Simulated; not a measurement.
## Run report: CH5FO2Si, single-point calculation

System: CH5FO2Si.
Method: RHF-MP2, frozen core/def2-QZVPP.

The geometry comes from this level: PBE0-D4/def2-TZVP.

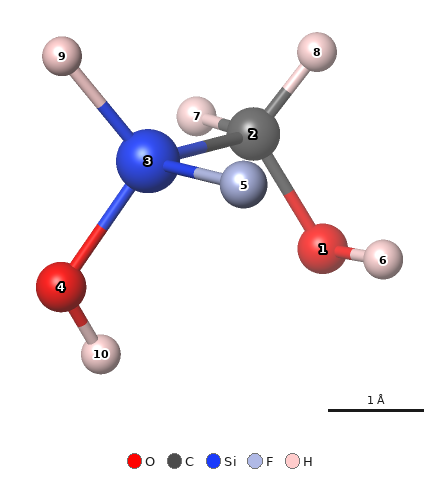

The input geometry (ball-and-stick view, seen at a tilt; atoms are numbered from 1 in the order of the input). Bond lengths as drawn: C–H 1.09 to 1.10 Å, C–O 1.43 Å, C–Si 1.87 Å, F–Si 1.60 Å, H–O 0.96 Å, H–Si 1.48 Å and O–Si 1.63 Å.

## Input
```yaml
crystal:
  periodic: [false, false, false]
  atoms:
    - {symbol: O, position_ang: [-1.076584, -0.939804, -0.902908]}
    - {symbol: C, position_ang: [-0.313203, -0.939167, 0.309221]}
    - {symbol: Si, position_ang: [0.551291, 0.718518, 0.446692]}
    - {symbol: O, position_ang: [1.404973, 1.004900, -0.911600]}
    - {symbol: F, position_ang: [-0.632804, 1.791387, 0.590057]}
    - {symbol: H, position_ang: [-1.814468, -0.334048, -0.790320]}
    - {symbol: H, position_ang: [0.418778, -1.745669, 0.212587]}
    - {symbol: H, position_ang: [-0.934503, -1.182556, 1.180363]}
    - {symbol: H, position_ang: [1.463385, 0.901550, 1.594179]}
    - {symbol: H, position_ang: [1.016433, 0.673689, -1.725372]}
basis:
  gaussian: {orbitals: "def2-QZVPP.json"}
correlation: {method: mp2}
```

Command:
```bash
dft run in.yaml --threads 4 --pin off --events-out ev --progress --plain --max-ram 10444MiB
```

## Log
```
Functional definition: HF
  name "HF"
  cite "Fock, Z. Phys. 61, 126 (1930) doi:10.1007/BF01340294"
  parent pbe
  exchange = exact_x
  correlation = 0
2721 factors; integrals over basis functions are off by at most 8.0e-4 eV
mean field evaluation 1: about -15754.8762 eV, gradient 5.1e1 eV
mean field evaluation 2: about -15755.0015 eV, gradient 5.1e1 eV
mean field evaluation 4: about -15759.6674 eV, gradient 3.7e0 eV
mean field evaluation 8: about -15759.7194 eV, gradient 2.6e-1 eV
mean field -15759.71963171 eV, -579.1590141437 hartree, gradient 2.6e-6 eV, S^2 0.000000; 0 other end points of the search recorded, 0 dependent functions left out
9 core orbitals not correlated: weight in the atoms' cores, before any rotation towards them, 1.000 or more for the frozen orbitals, at most 0.000 for the correlated occupied ones
reference -15759.71963171 eV, -579.1590141437 hartree; 16, 16 occupied and 423, 423 virtual orbitals, 2721 factors
second order -30.15257794 eV of doubles, -0.00000000 eV of singles
Total energy: -15789.87220965 eV, -580.2671009450 hartree
```

## Summary

```json
{"quantity": "outcome", "value": "converged"}
{"quantity": "total energy", "value": "−15789.8722 eV"}
{"quantity": "mean-field energy", "value": "−15759.7196 eV"}
{"quantity": "SCF solution under orbital rotations", "value": "stable"}
{"quantity": "hardware", "value": "4 CPU threads, shared host"}
{"quantity": "wall time", "value": "14 s (CPU time 52 s)"}
{"quantity": "peak memory", "value": "2.5 GiB"}
```
